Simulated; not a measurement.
## 7Li NMR of paramagnetic LiCoPO4

Aim: the shifts that the unpaired electrons of Co give to the NMR lines of 7Li, 31P and 17O in LiCoPO4 at 340 K.

Method: DFT, PBEsol+U, plane-wave PAW, default files (PAW set soft_2), collinear spin, scalar-relativistic.

## Step 1: Starting point

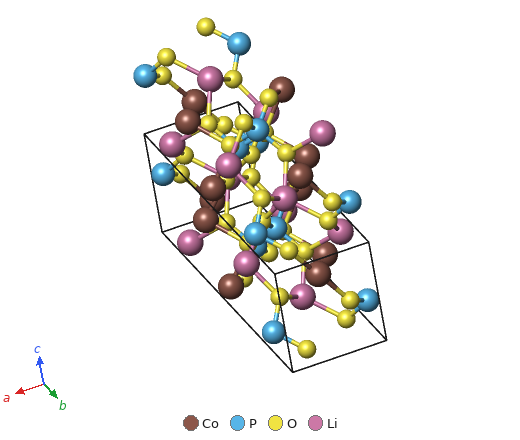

The starting structure, seen from a free direction (cobalt brown, phosphorus blue, oxygen yellow, lithium pink). 1×1×2 cells are drawn. Some periodic images of atoms are drawn too.

The cell is a computed entry of the Materials Project; it need not be the form that is stable at ambient conditions. The atoms were relaxed beforehand at this level of theory at fixed cell, with all moments parallel.

## Step 2: Saturated spin state

With all Co moments parallel, the spin density at each nucleus is that of the fully magnetised paramagnet. A Hubbard U holds the open shell closer to the ion than the plain functional does, which changes how much spin reaches the ligands.

input.yaml

```yaml
crystal:
  lattice:
    - [4.292771, 0.0, 0.0]
    - [0.0, 14.6269020001, 0.0]
    - [0.0, 0.0, 4.766421]
  atoms:
    - { symbol: Co, position: [0.0, 0.4381483192, 0.75], spin: 3.0 }
    - { symbol: Co, position: [0.0, 0.5618516808, 0.25], spin: 3.0 }
    - { symbol: Co, position: [0.5, 0.9381483192, 0.75], spin: 3.0 }
    - { symbol: Co, position: [0.5, 0.0618516808, 0.25], spin: 3.0 }
    - { symbol: P, position: [0.0, 0.888607843, 0.25] }
    - { symbol: P, position: [0.0, 0.111392157, 0.75] }
    - { symbol: P, position: [0.5, 0.611392157, 0.75] }
    - { symbol: P, position: [0.5, 0.388607843, 0.25] }
    - { symbol: O, position: [0.3139548194, 0.6701493781, 0.5358864259] }
    - { symbol: O, position: [0.3139548194, 0.3298506219, 0.0358864259] }
    - { symbol: O, position: [0.2376534128, 0.9491907054, 0.4131610461] }
    - { symbol: O, position: [0.2376534128, 0.0508092946, 0.9131610461] }
    - { symbol: O, position: [0.2623465872, 0.4491907054, 0.4131610461] }
    - { symbol: O, position: [0.2623465872, 0.5508092946, 0.9131610461] }
    - { symbol: O, position: [0.1860451806, 0.8298506219, 0.0358864259] }
    - { symbol: O, position: [0.1860451806, 0.1701493781, 0.5358864259] }
    - { symbol: O, position: [0.8139548194, 0.8298506219, 0.4641135741] }
    - { symbol: O, position: [0.8139548194, 0.1701493781, 0.9641135741] }
    - { symbol: O, position: [0.7376534128, 0.5508092946, 0.5868389539] }
    - { symbol: O, position: [0.7376534128, 0.4491907054, 0.0868389539] }
    - { symbol: O, position: [0.7623465872, 0.9491907054, 0.0868389539] }
    - { symbol: O, position: [0.7623465872, 0.0508092946, 0.5868389539] }
    - { symbol: O, position: [0.6860451806, 0.6701493781, 0.9641135741] }
    - { symbol: O, position: [0.6860451806, 0.3298506219, 0.4641135741] }
    - { symbol: Li, position: [0.0, 0.7499306014, 0.75] }
    - { symbol: Li, position: [0.0, 0.2500693986, 0.25] }
    - { symbol: Li, position: [0.5, 0.7500693986, 0.25] }
    - { symbol: Li, position: [0.5, 0.2499306014, 0.75] }
magnetization:
  spin_polarized: true
kpoints:
  mp_grid: { grid: [6, 2, 5] }
scf:
  lower_state_search: "off"
  occupations: { method: fermi_dirac, width: 0.02 }
hamiltonian:
  xc: pbesol
  hubbard: [{ species: Co, l: d, u_eff: 3.3 }]
output:
  efg:
    contact_densities: true
    quadrupole_moments_barn: { Co: 0.42, O: -0.02558, Li: -0.0401 }
  forces: false
  write_density: true
  write_potential: true
  elf: true
  volumetric_format: npy
```

Started as:

```bash
dft run input.yaml --threads 4 --pin off --max-ram 16384MiB --backend cpu --events-out ev --progress --plain --runs-dir out
```

Numbers of over 12 decimals in the logs are rounded to 6 here.

The program printed:

```text
[a pick of lines, long numbers rounded; other set-up, energy and force rows are left out]
Functional definition: PBEsol
Crystal: 28 atoms, lattice volume = 299.283 Å³
Basis set: ecut = 420 eV, 5865 PW (Γ)
Symmetry: 8 space group operations
Magnetic group: BNS 60.417 (UNI 515), of the structure as read, at distance tolerance 6.7e-5 Å
k-points: 24 of 60
Functional: x = pbesol(κ = 0.804, μ = 0.123457), c = pbesol(β = 0.046)
SCF iter   1: F=—  HF=-33178.406997 eV  |F-HF|=—  |Δ(HF+E_count)|=         —  Δρ=3.74e-1 (↑8.89e-2 ↓3.74e-1)  dr2=5.40e2  dr2_m=6.10e1  M=2.038 μB ∫|m|=2.077 μB  β_m=0.30  ethr=3.10e-3  ⟨swp⟩=6.5  Hψ=27287  notcnv=0  defer=332
preconditioner: auto → Kerker (q_TF=auto, 2.542 Å⁻¹)  [metal: Δε(μ)=0.007 eV  Ē_g=15.254 eV  σ=0.020 eV  W_gap=0.08  n_scr=78 (ndim 8)  ℏωp=26.8 eV  f_vac=0.000  D(μ)=25.73/eV (n_scr^D=290)]
SCF iter   2: F=—  HF=-33128.979827 eV  |F-HF|=—  |Δ(HF+E_count)|=    4.94e1  Δρ=8.21e-2 (↑7.76e-2 ↓8.21e-2)  dr2=3.67e1  dr2_m=8.91e-1  M=12.000 μB ∫|m|=12.070 μB  β_m=0.30  ethr=3.10e-3  ⟨swp⟩=4.0  Hψ=14732  notcnv=0  defer=1137
preconditioner: auto → Resta (q_TF=auto, 2.542 Å⁻¹)  ε∞=4.3  [insulator: Δε(μ)=0.080 eV  Ē_g=14.675 eV  σ=0.020 eV  W_gap=0.76  n_scr=78 (ndim 8)  ℏωp=26.8 eV  f_vac=0.000  D(μ)=3.21/eV (n_scr^D=12)  ε∞_Penn≈4.3]
SCF iter   3: F=—  HF=-33121.761243 eV  |F-HF|=—  |Δ(HF+E_count)|=    7.22e0  Δρ=4.32e-2 (↑3.79e-2 ↓4.32e-2)  dr2=9.19e0  dr2_m=5.37e-1  M=12.000 μB ∫|m|=12.045 μB  β_m=0.30  ethr=3.10e-3  ⟨swp⟩=2.7  Hψ=12611  notcnv=0  defer=1240
SCF iter   4: F=—  HF=-33121.813638 eV  |F-HF|=—  |Δ(HF+E_count)|=   5.24e-2  Δρ=2.93e-2 (↑1.35e-2 ↓2.93e-2)  dr2=2.57e0  dr2_m=5.15e-1  M=12.000 μB ∫|m|=12.040 μB  β_m=0.30  ethr=3.10e-3  ⟨swp⟩=2.7  Hψ=12528  notcnv=0  defer=1240
SCF iter   5: F=—  HF=-33122.558061 eV  |F-HF|=—  |Δ(HF+E_count)|=   7.44e-1  Δρ=2.66e-2 (↑9.18e-3 ↓2.66e-2)  dr2=8.82e-1  dr2_m=4.93e-1  M=12.000 μB ∫|m|=12.077 μB  β_m=0.48  ethr=1.31e-3  ⟨swp⟩=3.0  Hψ=8687  notcnv=0  defer=1236
SCF iter   6: F=—  HF=-33124.223337 eV  |F-HF|=—  |Δ(HF+E_count)|=    1.67e0  Δρ=1.69e-2 (↑4.84e-3 ↓1.69e-2)  dr2=3.92e-1  dr2_m=2.01e-1  M=12.000 μB ∫|m|=12.083 μB  β_m=0.47  ethr=4.50e-4  ⟨swp⟩=2.6  Hψ=7842  notcnv=0  defer=1236
SCF iter   7: F=—  HF=-33125.205804 eV  |F-HF|=—  |Δ(HF+E_count)|=   9.82e-1  Δρ=5.90e-3 (↑2.40e-3 ↓5.90e-3)  dr2=7.84e-2  dr2_m=1.89e-2  M=12.000 μB ∫|m|=12.082 μB  β_m=0.74  ethr=2.00e-4  ⟨swp⟩=3.2  Hψ=11306  notcnv=0  defer=1236
SCF iter   8: F=—  HF=-33125.335295 eV  |F-HF|=—  |Δ(HF+E_count)|=   1.29e-1  Δρ=2.82e-3 (↑1.27e-3 ↓2.82e-3)  dr2=1.93e-2  dr2_m=4.87e-3  M=12.000 μB ∫|m|=12.079 μB  β_m=0.87  ethr=4.00e-5  ⟨swp⟩=3.2  Hψ=11036  notcnv=0  defer=1232
SCF iter   9: F=—  HF=-33125.352218 eV  |F-HF|=—  |Δ(HF+E_count)|=   1.69e-2  Δρ=1.39e-3 (↑8.24e-4 ↓1.39e-3)  dr2=5.97e-3  dr2_m=8.39e-4  M=12.000 μB ∫|m|=12.077 μB  β_m=0.83  ethr=9.86e-6  ⟨swp⟩=2.7  Hψ=10908  notcnv=0  defer=1232
SCF iter  10: F=—  HF=-33125.359241 eV  |F-HF|=—  |Δ(HF+E_count)|=   7.02e-3  Δρ=4.88e-4 (↑1.42e-4 ↓4.88e-4)  dr2=6.84e-4  dr2_m=1.34e-4  M=12.000 μB ∫|m|=12.077 μB  β_m=0.92  ethr=3.05e-6  ⟨swp⟩=2.0  Hψ=9185  notcnv=0  defer=1232
[...]
SCF iter  18: F=—  HF=-33125.359333 eV  |F-HF|=—  |Δ(HF+E_count)|=   8.28e-6  Δρ=2.59e-5 (↑1.63e-6 ↓2.59e-5)  dr2=3.56e-7  dr2_m=4.42e-7  M=12.000 μB ∫|m|=12.076 μB  β_m=0.17  ethr=2.53e-10  ⟨swp⟩=2.1  Hψ=9807  notcnv=0  defer=1232
SCF iter  19: F=—  HF=-33125.359382 eV  |F-HF|=—  |Δ(HF+E_count)|=   4.97e-5  Δρ=2.32e-5 (↑2.04e-6 ↓2.32e-5)  dr2=2.88e-7  dr2_m=3.56e-7  M=12.000 μB ∫|m|=12.076 μB  β_m=0.23  ethr=1.82e-10  ⟨swp⟩=3.4  Hψ=13989  notcnv=0  defer=1232
SCF iter  20: F=—  HF=-33125.359466 eV  |F-HF|=—  |Δ(HF+E_count)|=   8.42e-5  Δρ=1.91e-5 (↑1.85e-6 ↓1.91e-5)  dr2=2.18e-7  dr2_m=2.41e-7  M=12.000 μB ∫|m|=12.077 μB  β_m=0.35  ethr=1.47e-10  ⟨swp⟩=4.1  Hψ=15571  notcnv=0  defer=1232
SCF iter  21: F=—  HF=-33125.359539 eV  |F-HF|=—  |Δ(HF+E_count)|=   7.29e-5  Δρ=1.80e-5 (↑2.06e-6 ↓1.80e-5)  dr2=2.34e-7  dr2_m=2.14e-7  M=12.000 μB ∫|m|=12.077 μB  β_m=1.00  ethr=1.11e-10  ⟨swp⟩=4.1  Hψ=16467  notcnv=0  defer=1232
SCF iter  22: F=—  HF=-33125.359578 eV  |F-HF|=—  |Δ(HF+E_count)|=   3.88e-5  Δρ=6.58e-5 (↑2.28e-6 ↓6.58e-5)  dr2=3.12e-6  dr2_m=2.94e-6  M=12.000 μB ∫|m|=12.077 μB  β_m=0.68  ethr=1.11e-10  ⟨swp⟩=4.8  Hψ=17522  notcnv=0  defer=1232  recentre
SCF iter  23: F=—  HF=-33125.359581 eV  |F-HF|=—  |Δ(HF+E_count)|=   2.92e-6  Δρ=5.32e-5 (↑4.66e-6 ↓5.32e-5)  dr2=2.31e-6  dr2_m=1.87e-6  M=12.000 μB ∫|m|=12.077 μB  β_m=0.86  ethr=1.11e-10  ⟨swp⟩=3.1  Hψ=12323  notcnv=0  defer=1232
SCF iter  24: F=—  HF=-33125.359586 eV  |F-HF|=—  |Δ(HF+E_count)|=   4.61e-6  Δρ=3.51e-5 (↑3.28e-6 ↓3.51e-5)  dr2=7.35e-7  dr2_m=8.42e-7  M=12.000 μB ∫|m|=12.077 μB  β_m=0.93  ethr=1.11e-10  ⟨swp⟩=2.0  Hψ=9825  notcnv=0  defer=1232
SCF iter  25: F=—  HF=-33125.359591 eV  |F-HF|=—  |Δ(HF+E_count)|=   4.90e-6  Δρ=2.71e-5 (↑9.77e-6 ↓2.71e-5)  dr2=9.35e-7  dr2_m=4.83e-7  M=12.000 μB ∫|m|=12.077 μB  β_m=0.86  ethr=1.11e-10  ⟨swp⟩=3.2  Hψ=12935  notcnv=0  defer=1232
[...]
electrostatic potential = -621.125627 V   contact ρ = 2142.845210 e/Å³   contact ρ_s (e/Å³): all electrons +0.252646, valence +0.297279
  atom  11  O  V_zz =   +10.105844   η = 0.7354   by run symmetry: allowed   C_q = -6.2507 MHz
            electrostatic potential = -620.890691 V   contact ρ = 2141.926932 e/Å³   contact ρ_s (e/Å³): all electrons +0.918364, valence +1.023046
  atom  12  O  V_zz =   +10.105844   η = 0.7354   by run symmetry: allowed   C_q = -6.2507 MHz
            electrostatic potential = -620.890691 V   contact ρ = 2141.926932 e/Å³   contact ρ_s (e/Å³): all electrons +0.918364, valence +1.023046
  atom  13  O  V_zz =   +10.105844   η = 0.7354   by run symmetry: allowed   C_q = -6.2507 MHz
            electrostatic potential = -620.890691 V   contact ρ = 2141.926932 e/Å³   contact ρ_s (e/Å³): all electrons +0.918364, valence +1.023046
  atom  14  O  V_zz =   +10.105844   η = 0.7354   by run symmetry: allowed   C_q = -6.2507 MHz
            electrostatic potential = -620.890691 V   contact ρ = 2141.926932 e/Å³   contact ρ_s (e/Å³): all electrons +0.918364, valence +1.023046
  atom  15  O  V_zz =    +8.225320   η = 0.3465   by run symmetry: allowed   C_q = -5.0875 MHz
            electrostatic potential = -621.125627 V   contact ρ = 2142.845210 e/Å³   contact ρ_s (e/Å³): all electrons +0.252646, valence +0.297279
  atom  16  O  V_zz =    +8.225320   η = 0.3465   by run symmetry: allowed   C_q = -5.0875 MHz
            electrostatic potential = -621.125627 V   contact ρ = 2142.845210 e/Å³   contact ρ_s (e/Å³): all electrons +0.252646, valence +0.297279
  atom  17  O  V_zz =    +8.225320   η = 0.3465   by run symmetry: allowed   C_q = -5.0875 MHz
            electrostatic potential = -621.125627 V   contact ρ = 2142.845210 e/Å³   contact ρ_s (e/Å³): all electrons +0.252646, valence +0.297279
  atom  18  O  V_zz =    +8.225320   η = 0.3465   by run symmetry: allowed   C_q = -5.0875 MHz
            electrostatic potential = -621.125627 V   contact ρ = 2142.845210 e/Å³   contact ρ_s (e/Å³): all electrons +0.252646, valence +0.297279
  atom  19  O  V_zz =   +10.105844   η = 0.7354   by run symmetry: allowed   C_q = -6.2507 MHz
            electrostatic potential = -620.890691 V   contact ρ = 2141.926932 e/Å³   contact ρ_s (e/Å³): all electrons +0.918364, valence +1.023046
  atom  20  O  V_zz =   +10.105844   η = 0.7354   by run symmetry: allowed   C_q = -6.2507 MHz
            electrostatic potential = -620.890691 V   contact ρ = 2141.926932 e/Å³   contact ρ_s (e/Å³): all electrons +0.918364, valence +1.023046
  atom  21  O  V_zz =   +10.105844   η = 0.7354   by run symmetry: allowed   C_q = -6.2507 MHz
            electrostatic potential = -620.890691 V   contact ρ = 2141.926932 e/Å³   contact ρ_s (e/Å³): all electrons +0.918364, valence +1.023046
  atom  22  O  V_zz =   +10.105844   η = 0.7354   by run symmetry: allowed   C_q = -6.2507 MHz
            electrostatic potential = -620.890691 V   contact ρ = 2141.926932 e/Å³   contact ρ_s (e/Å³): all electrons +0.918364, valence +1.023046
  atom  23  O  V_zz =    +8.225320   η = 0.3465   by run symmetry: allowed   C_q = -5.0875 MHz
            electrostatic potential = -621.125627 V   contact ρ = 2142.845210 e/Å³   contact ρ_s (e/Å³): all electrons +0.252646, valence +0.297279
  atom  24  O  V_zz =    +8.225320   η = 0.3465   by run symmetry: allowed   C_q = -5.0875 MHz
            electrostatic potential = -621.125627 V   contact ρ = 2142.845210 e/Å³   contact ρ_s (e/Å³): all electrons +0.252646, valence +0.297279
  atom  25  Li V_zz =    +0.085855   η = 0.3257   by run symmetry: allowed   C_q = -0.0832 MHz
            electrostatic potential = -169.644924 V   contact ρ = 93.003529 e/Å³   contact ρ_s (e/Å³): all electrons +0.001289, valence +0.001293
  atom  26  Li V_zz =    +0.085855   η = 0.3257   by run symmetry: allowed   C_q = -0.0832 MHz
            electrostatic potential = -169.644924 V   contact ρ = 93.003529 e/Å³   contact ρ_s (e/Å³): all electrons +0.001289, valence +0.001293
  atom  27  Li V_zz =    +0.085855   η = 0.3257   by run symmetry: allowed   C_q = -0.0832 MHz
            electrostatic potential = -169.644924 V   contact ρ = 93.003529 e/Å³   contact ρ_s (e/Å³): all electrons +0.001289, valence +0.001293
  atom  28  Li V_zz =    +0.085855   η = 0.3257   by run symmetry: allowed   C_q = -0.0832 MHz
            electrostatic potential = -169.644924 V   contact ρ = 93.003529 e/Å³   contact ρ_s (e/Å³): all electrons +0.001289, valence +0.001293
--- Band table (eV; the first three rows and the last of 48) ---
  k-point 0 ↑: bands = ["-89.7742", "-89.7742", "-89.7730", "-89.7729", "-53.5901", "-53.5901", "-53.5895", "-53.5895", "-53.3670", "-53.3670", "-53.3557", "-53.3557", "-52.5842", "-52.5842", "-52.5772", "-52.5772", "-36.4969", "-36.4969", "-36.4857", "-36.4857", "-14.9436", "-14.9185", "-14.5768", "-14.5408", "-12.2839", "-12.2773", "-12.2737", "-12.2057", "-12.2054", "-12.2040", "-11.9830", "-11.9475", "-11.9395",  [...]
  k-point 1 ↑: bands = ["-89.7740", "-89.7740", "-89.7730", "-89.7730", "-53.5900", "-53.5900", "-53.5896", "-53.5896", "-53.3660", "-53.3659", "-53.3568", "-53.3568", "-52.5835", "-52.5835", "-52.5779", "-52.5779", "-36.4958", "-36.4958", "-36.4868", "-36.4868", "-14.8837", "-14.8619", "-14.5795", "-14.5509", "-12.3358", "-12.3293", "-12.3269", "-12.3161", "-12.1453", "-12.1050", "-11.9988", "-11.9615", "-11.9563",  [...]
  k-point 2 ↑: bands = ["-89.7737", "-89.7737", "-89.7734", "-89.7734", "-53.5899", "-53.5899", "-53.5897", "-53.5897", "-53.3631", "-53.3631", "-53.3596", "-53.3596", "-52.5818", "-52.5818", "-52.5796", "-52.5796", "-36.4930", "-36.4930", "-36.4896", "-36.4896", "-14.7419", "-14.7313", "-14.6193", "-14.6100", "-12.4154", "-12.4095", "-12.4017", "-12.3992", "-12.0543", "-12.0426", "-12.0228", "-11.9838", "-11.9666",  [...]
  k-point 23 ↓: bands = ["-86.5686", "-86.5686", "-86.5682", "-86.5682", "-50.1957", "-50.1957", "-50.1951", "-50.1951", "-50.1116", "-50.1116", "-50.1070", "-50.1070", "-49.8145", "-49.8145", "-49.8120", "-49.8120", "-36.4908", "-36.4908", "-36.4908", "-36.4908", "-14.4664", "-14.4664", "-14.3826", "-14.3826", "-12.4173", "-12.4173", "-12.3218", "-12.3218", "-12.0181", "-12.0181", "-11.9860", "-11.9860", "-11.9287", [...]
Occupation matrices written to <dir>
[key lines of the parts left out:]
SCF converged after 27 iterations
Magnetization: 12.0000 μB (104.0000 up, 92.0000 down)
Free energy (F): -33125.359592 eV
Fermi energy:    7.142655 eV
```

It took 2.3 min on 4 threads of Arm Neoverse V1, shared host; peak memory 2.2 GiB.

The cell holds 12.00 μB on 4 Co, so S = 1.50. The contact field is B = (2μ₀/3) μB ρ_s, 7.769 T for 1 e/Å³, and A_iso = γB/(2πS) sums over all ions. The valence part leaves out the polarisation of the shells that the files keep in the core (H has none; for Li and Na most or all inner electrons count as valence):

| site | atom | atoms in cell | links to Co | field (T) | valence part (T) | A_iso (MHz) |
| --- | --- | --- | --- | --- | --- | --- |
| Li | 25 | 4 | 4 Co through links of 103 to 106° (4) | 0.0100 | 0.0100 | 0.110 |
| P | 5 | 4 | 6 Co through links of 107° (2), 127° (2) and 137° (2) | 1.86 | 1.83 | 21.4 |
| O(1) | 9 | 8 | bonded to 1 Co at 2.49 Å | 1.96 | 2.31 | -7.56 |
| O(2) | 11 | 8 | bonded to 2 Co at 1.97 to 2.14 Å | 7.14 | 7.95 | -27.5 |

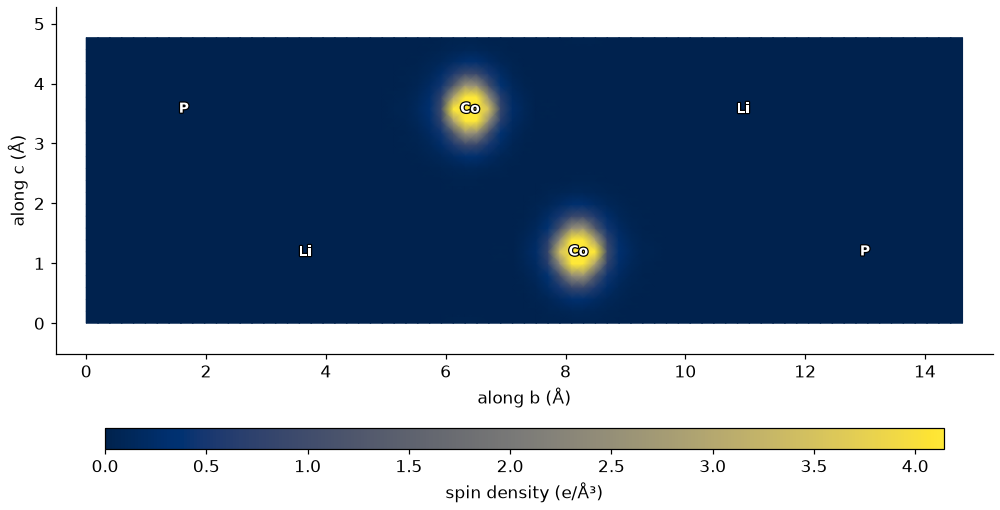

Spin density in the bc plane at fractional x = 0.000, with atoms of Co and P and Li within 0.2 Å of it.

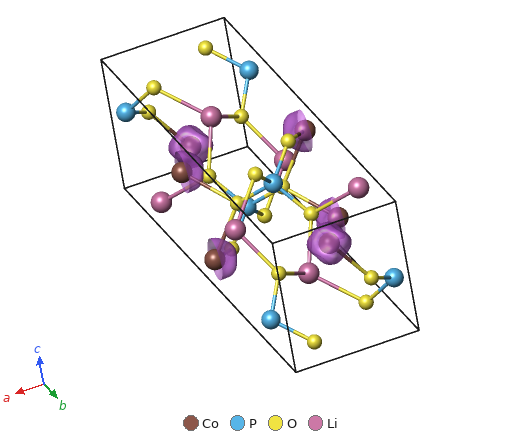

Surface of spin density = 0.49 e/Å³, which holds about 70 % of the integral of its size.

(Continued in part 2 of 2.)

[Logs are printed without paths, hosts, clocks, repeated set-up lines and the standing remarks that a program may print on its own settings, such as how far it seeks lower states.]

[Hosts, paths, dates, database ids (printed as entryN), source tags and the programs' standing remarks are cut or masked in the printed files.]
